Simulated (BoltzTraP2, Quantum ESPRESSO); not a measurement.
# BN: band edges, effective masses and transport

Wanted: the gap, valleys, effective masses and constant-relaxation-time transport of BN.

Calculated with Quantum ESPRESSO 7.5; DFT PBEsol, scalar-relativistic, plane waves, PseudoDojo norm-conserving pseudopotentials.

The database entry behind the starting cell differs from later determinations by our own check (about 0.3 % short, minor phase), so it need not match the best structure at ambient conditions.

## 1. The structure

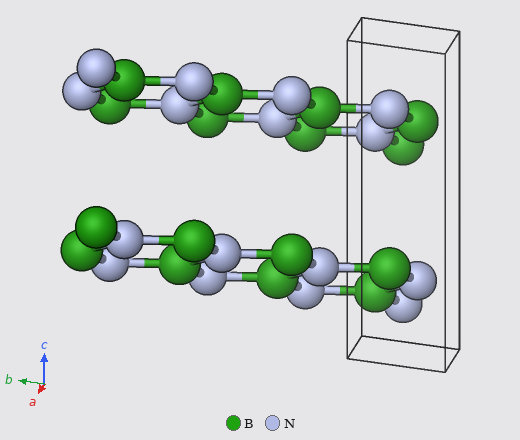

Start, viewed from a free direction; boron green, nitrogen light blue. 2×4×1 cells are drawn.

## 2. A first look on a coarse mesh

A cheap first run: it tells metal from semiconductor and sets the mesh and the occupations of what follows.

The input, probe.in:

```
 &control
    calculation='scf',
    prefix='x',
    outdir='./tmp',
    pseudo_dir='./pseudo',
    tprnfor=.true.,
    tstress=.true.,
    verbosity='high',
 /
 &system
    ibrav=0,
    nat=4,
    ntyp=2,
    ecutwfc=84.0,
    occupations='smearing',
    smearing='gaussian',
    degauss=0.01,
 /
 &electrons
    conv_thr=1.0d-07,
    mixing_beta=0.7,
    electron_maxstep=100,
 /
ATOMIC_SPECIES
 B      10.8100  B.upf
 N      14.0070  N.upf
CELL_PARAMETERS angstrom
     2.498240000    0.000000000    0.000000000
    -1.249120000    2.163539000    0.000000000
     0.000000000    0.000000000    6.635700000
ATOMIC_POSITIONS crystal
 B      0.333333000   0.666667000   0.250000000
 B      0.666667000   0.333333000   0.750000000
 N      0.333333000   0.666667000   0.750000000
 N      0.666667000   0.333333000   0.250000000
K_POINTS automatic
 9 9 4 0 0 0
```

Started as:

```
> OMP_NUM_THREADS=1 mpirun -n 8 pw.x -nk 8 -in probe.in > probe.out
```

Output:

```text
Program PWSCF v.7.5

     This program is part of the open-source Quantum ESPRESSO suite
     for quantum simulation of materials; please cite
         "P. Giannozzi et al., J. Phys.:Condens. Matter 21 395502 (2009);
         "P. Giannozzi et al., J. Phys.:Condens. Matter 29 465901 (2017);
         "P. Giannozzi et al., J. Chem. Phys. 152 154105 (2020);
     in publications or presentations arising from this work. More details at

     Message from routine setup:
     using ibrav=0 with symmetry is DISCOURAGED, use correct ibrav instead

     G-vector sticks info
     --------------------
     sticks:   dense  smooth     PW     G-vecs:    dense   smooth      PW
     Sum         511     511    163                25183    25183    4199

     Using Slab Decomposition

     bravais-lattice index     =            0
     lattice parameter (alat)  =       4.7210  a.u.
     unit-cell volume          =     242.0373 (a.u.)^3
     number of atoms/cell      =            4
     number of atomic types    =            2
     number of electrons       =        16.00
     number of Kohn-Sham states=           12
     kinetic-energy cutoff     =      84.0000  Ry
     charge density cutoff     =     336.0000  Ry
     scf convergence threshold =      1.0E-07
     mixing beta               =       0.7000
     number of iterations used =            8  plain     mixing
     Exchange-correlation= PBESOL
                           (   1   4  10   8   0   0   0)

     celldm(1)=   4.720989  celldm(2)=   0.000000  celldm(3)=   0.000000
     celldm(4)=   0.000000  celldm(5)=   0.000000  celldm(6)=   0.000000

     crystal axes: (cart. coord. in units of alat)
               a(1) = (   1.000000   0.000000   0.000000 )
               a(2) = (  -0.500000   0.866025   0.000000 )
               a(3) = (   0.000000   0.000000   2.656150 )

     reciprocal axes: (cart. coord. in units 2 pi/alat)
               b(1) = (  1.000000  0.577350 -0.000000 )
               b(2) = (  0.000000  1.154701  0.000000 )
               b(3) = (  0.000000 -0.000000  0.376485 )

     PseudoPot. # 1 for B  read from file:
     ./pseudo/B.upf
     Pseudo is Norm-conserving + core correction, Zval =  3.0
     Using radial grid of 1534 points,  4 beta functions with:
                l(1) =   0
                l(2) =   0
                l(3) =   1
                l(4) =   1

     PseudoPot. # 2 for N  read from file:
     ./pseudo/N.upf
     Pseudo is Norm-conserving + core correction, Zval =  5.0
     Using radial grid of 1058 points,  4 beta functions with:
                l(1) =   0
                l(2) =   0
                l(3) =   1
                l(4) =   1

     atomic species   valence    mass     pseudopotential
     B                 3.00    10.81000     B ( 1.00)
     N                 5.00    14.00700     N ( 1.00)

     24 Sym. Ops., with inversion, found (12 have fractional translation)

                                    s                        frac. trans.

      isym =  1     identity

 cryst.   s( 1) = (     1          0          0      )
                  (     0          1          0      )
                  (     0          0          1      )

 cart.    s( 1) = (  1.0000000  0.0000000  0.0000000 )
                  (  0.0000000  1.0000000  0.0000000 )
                  (  0.0000000  0.0000000  1.0000000 )

      isym =  2     180 deg rotation - cart. axis [0,0,1]

 cryst.   s( 2) = (    -1          0          0      )    f =(  0.0000000 )
                  (     0         -1          0      )       (  0.0000000 )
                  (     0          0          1      )       ( -0.5000000 )

 cart.    s( 2) = ( -1.0000000  0.0000000  0.0000000 )    f =(  0.0000000 )
                  (  0.0000000 -1.0000000  0.0000000 )       (  0.0000000 )
                  (  0.0000000  0.0000000  1.0000000 )       ( -1.3280750 )

      isym =  3     180 deg rotation - cart. axis [0,1,0]

 cryst.   s( 3) = (    -1          0          0      )    f =(  0.0000010 )
                  (     1          1          0      )       (  0.0000000 )
                  (     0          0         -1      )       (  0.5000000 )

 cart.    s( 3) = ( -1.0000000  0.0000000  0.0000000 )    f =(  0.0000010 )
                  (  0.0000000  1.0000000  0.0000000 )       (  0.0000000 )
                  (  0.0000000  0.0000000 -1.0000000 )       (  1.3280750 )

      isym =  4     180 deg rotation - cart. axis [1,0,0]

 cryst.   s( 4) = (     1          0          0      )
                  (    -1         -1          0      )
                  (     0          0         -1      )

 cart.    s( 4) = (  1.0000000  0.0000000  0.0000000 )
                  (  0.0000000 -1.0000000  0.0000000 )
                  (  0.0000000  0.0000000 -1.0000000 )

      isym =  5      60 deg rotation - cryst. axis [0,0,1]

 cryst.   s( 5) = (     1          1          0      )    f =(  0.0000010 )
                  (    -1          0          0      )       (  0.0000000 )
                  (     0          0          1      )       ( -0.5000000 )

 cart.    s( 5) = (  0.5000000 -0.8660255  0.0000000 )    f =(  0.0000010 )
                  (  0.8660253  0.5000000  0.0000000 )       (  0.0000000 )
                  (  0.0000000  0.0000000  1.0000000 )       ( -1.3280750 )

      isym =  6      60 deg rotation - cryst. axis [0,0,-1]

 cryst.   s( 6) = (     0         -1          0      )    f =(  0.0000000 )
                  (     1          1          0      )       ( -0.0000010 )
                  (     0          0          1      )       ( -0.5000000 )

 cart.    s( 6) = (  0.5000000  0.8660255  0.0000000 )    f =(  0.0000005 )
                  ( -0.8660253  0.5000000  0.0000000 )       ( -0.0000009 )
                  (  0.0000000  0.0000000  1.0000000 )       ( -1.3280750 )

      isym =  7     120 deg rotation - cryst. axis [0,0,1]

 cryst.   s( 7) = (     0          1          0      )
                  (    -1         -1          0      )
                  (     0          0          1      )

 cart.    s( 7) = ( -0.5000000 -0.8660255  0.0000000 )
                  (  0.8660253 -0.5000000  0.0000000 )
                  (  0.0000000  0.0000000  1.0000000 )

      isym =  8     120 deg rotation - cryst. axis [0,0,-1]

 cryst.   s( 8) = (    -1         -1          0      )
                  (     1          0          0      )
                  (     0          0          1      )

 cart.    s( 8) = ( -0.5000000  0.8660255  0.0000000 )
                  ( -0.8660253 -0.5000000  0.0000000 )
                  (  0.0000000  0.0000000  1.0000000 )

[...]
k = 0.1111 0.4491 0.0000 (  3154 PWs)   bands (ev):

[...]
k = 0.1111 0.4491 0.0941 (  3157 PWs)   bands (ev):

[...]
k = 0.1111 0.4491-0.1882 (  3150 PWs)   bands (ev):

[...]
k = 0.1111 0.5774 0.0000 (  3148 PWs)   bands (ev):

[...]
k = 0.1111 0.5774 0.0941 (  3153 PWs)   bands (ev):

[...]
k = 0.1111 0.5774-0.1882 (  3164 PWs)   bands (ev):

[...]
k = 0.2222 0.3849 0.0000 (  3135 PWs)   bands (ev):

[...]
k = 0.2222 0.3849 0.0941 (  3151 PWs)   bands (ev):

[...]
occupation numbers
[...]
k = 0.2222 0.3849-0.1882 (  3164 PWs)   bands (ev):

[...]
occupation numbers
[...]
k = 0.2222 0.5132 0.0000 (  3151 PWs)   bands (ev):

[...]
occupation numbers
[...]
k = 0.2222 0.5132 0.0941 (  3142 PWs)   bands (ev):

[...]
occupation numbers
[...]
k = 0.2222 0.5132-0.1882 (  3156 PWs)   bands (ev):

    -9.5362  -9.5362  -3.4855  -3.4855  -1.4092  -1.4092   4.1374   4.1374
     9.7008   9.7008  16.9215  16.9215

     occupation numbers
     1.0000   1.0000   1.0000   1.0000   1.0000   1.0000   1.0000   1.0000
     0.0000   0.0000   0.0000   0.0000

          k = 0.3333 0.5774 0.0000 (  3171 PWs)   bands (ev):

    -9.1914  -9.1914  -3.3654  -3.2002  -2.4320  -2.4320   4.6145   4.6145
     9.5411   9.5412  15.2866  17.8756

     occupation numbers
     1.0000   1.0000   1.0000   1.0000   1.0000   1.0000   1.0000   1.0000
     0.0000   0.0000   0.0000   0.0000

          k = 0.3333 0.5774 0.0941 (  3153 PWs)   bands (ev):

    -9.1912  -9.1912  -3.3417  -3.2249  -2.4357  -2.4357   4.6560   4.6560
     9.4280   9.4281  15.6100  18.2018

     occupation numbers
     1.0000   1.0000   1.0000   1.0000   1.0000   1.0000   1.0000   1.0000
     0.0000   0.0000   0.0000   0.0000

          k = 0.3333 0.5774-0.1882 (  3150 PWs)   bands (ev):

    -9.1910  -9.1910  -3.2839  -3.2839  -2.4394  -2.4394   4.6986   4.6986
     9.3166   9.3166  16.5213  18.5712

     occupation numbers
     1.0000   1.0000   1.0000   1.0000   1.0000   1.0000   1.0000   1.0000
     0.0000   0.0000   0.0000   0.0000

     the Fermi energy is     7.0386 ev

!    total energy              =     -53.47873928 Ry
     estimated scf accuracy    <       0.00000007 Ry
     smearing contrib. (-TS)   =      -0.00000000 Ry
     internal energy E=F+TS    =     -53.47873928 Ry

     The total energy is F=E-TS. E is the sum of the following terms:
     one-electron contribution =     -15.82465186 Ry
     hartree contribution      =      16.27128463 Ry
     xc contribution           =     -17.18110637 Ry
     ewald contribution        =     -36.74426568 Ry

     convergence has been achieved in   7 iterations

     Forces acting on atoms (cartesian axes, Ry/au):

     atom    1 type  1   force =    -0.00000000    0.00000000    0.00000000
     atom    2 type  1   force =    -0.00000000   -0.00000000    0.00000000
     atom    3 type  2   force =    -0.00000000   -0.00000000    0.00000000
     atom    4 type  2   force =    -0.00000000   -0.00000000   -0.00000000
     The non-local contrib.  to forces
     atom    1 type  1   force =     0.00000000   -0.00000000    0.00000000
     atom    2 type  1   force =     0.00000000   -0.00000000    0.00000000
     atom    3 type  2   force =    -0.00000000    0.00000000    0.00000000
     atom    4 type  2   force =     0.00000000   -0.00000000    0.00000000
     The ionic contribution  to forces
     atom    1 type  1   force =     0.00001559   -0.00001010   -0.00000000
     atom    2 type  1   force =    -0.00001559    0.00001010    0.00000000
     atom    3 type  2   force =     0.00001560   -0.00001011    0.00000000
     atom    4 type  2   force =    -0.00001560    0.00001011    0.00000000
     The local contribution  to forces
     atom    1 type  1   force =    -0.00000218    0.00000189    0.00000152
     atom    2 type  1   force =     0.00000653   -0.00000441    0.00000152
     atom    3 type  2   force =     0.00001641   -0.00000914   -0.00000855
     atom    4 type  2   force =    -0.00004922    0.00002808   -0.00000855
     The core correction contribution to forces
[...]
The Hubbard contrib.    to forces
     atom    1 type  1   force =     0.00000000    0.00000000    0.00000000
     atom    2 type  1   force =     0.00000000    0.00000000    0.00000000
     atom    3 type  2   force =     0.00000000    0.00000000    0.00000000
     atom    4 type  2   force =     0.00000000    0.00000000    0.00000000
     The SCF correction term to forces
     atom    1 type  1   force =    -0.00000000    0.00000000    0.00000000
     atom    2 type  1   force =     0.00000000   -0.00000000    0.00000000
     atom    3 type  2   force =    -0.00000000    0.00000000    0.00000000
     atom    4 type  2   force =     0.00000000   -0.00000000    0.00000000

     Total force =     0.000000     Total SCF correction =     0.000000

     Computing stress (Cartesian axis) and pressure

          total   stress  (Ry/bohr**3)                   (kbar)     P=       24.92
   0.00022524   0.00000000   0.00000000           33.13        0.00        0.00
  -0.00000000   0.00022524   0.00000000           -0.00       33.13        0.00
   0.00000000   0.00000000   0.00005770            0.00        0.00        8.49

     kinetic stress (kbar)  14718.39     -0.00      0.00
                               -0.00  14718.40      0.00
                                0.00      0.00  16018.70

     local   stress (kbar) -18599.71     -0.02     -0.00
                               -0.02 -18599.73      0.00
                               -0.00      0.00  20805.89

     nonloc. stress (kbar)  -2437.80     -0.00     -0.00
                               -0.00  -2437.80      0.00
                               -0.00      0.00  -2362.41

     hartree stress (kbar)   7399.27     -0.00      0.00
                               -0.00   7399.27     -0.00
                                0.00     -0.00  -4909.20

     exc-cor stress (kbar)  -1468.18      0.00     -0.00
                                0.00  -1468.18      0.00
                               -0.00      0.00  -1505.28

     corecor stress (kbar)  -1631.55     -0.00      0.00
                               -0.00  -1631.55     -0.00
                                0.00     -0.00  -1601.39

     ewald   stress (kbar)   2052.70      0.04     -0.00
                                0.04   2052.75      0.00
                               -0.00      0.00 -26437.83

     hubbard stress (kbar)      0.00      0.00      0.00
                                0.00      0.00      0.00
                                0.00      0.00      0.00

     DFT-D   stress (kbar)      0.00      0.00      0.00
[...]
XDM     stress (kbar)      0.00      0.00      0.00
[...]
dft-nl  stress (kbar)      0.00      0.00      0.00
                                0.00      0.00      0.00
                                0.00      0.00      0.00

     TS-vdW  stress (kbar)      0.00      0.00      0.00
                                0.00      0.00      0.00
                                0.00      0.00      0.00

     MDB     stress (kbar)      0.00      0.00      0.00
                                0.00      0.00      0.00
                                0.00      0.00      0.00

     3D-RISM stress (kbar)      0.00      0.00      0.00
                                0.00      0.00      0.00
                                0.00      0.00      0.00

     Writing all to output data dir ./tmp/x.save/ :
     XML data file, charge density, pseudopotentials, collected wavefunctions

   JOB DONE.
```

The job ended after 3.3 s (8 MPI ranks of Intel Xeon 6975P-C (Granite Rapids), shared host; peak memory 0.08 GiB).

Numbers from this step:

```yaml
free_energy: -727.6153 eV
energy_per_atom: -181.9038 eV
volume_per_atom: 8.967 Å³
pressure: 2.492 GPa
gap_on_the_ground_state_mesh: 4.335 eV
```

The cell starts compressed (2.5 GPa), and the mesh shows a gap of 4.33 eV.

(Continued in part 2 of 4.)

[Launcher and loader lines and one remark on files are left out of these logs.]

[Logs are printed without paths, hosts, clocks, repeated set-up lines and the standing remarks that a program may print on its own settings, such as how far it seeks lower states.]

[Hosts, paths, dates, database ids (printed as entryN), source tags and the programs' standing remarks are cut or masked in the printed files.]
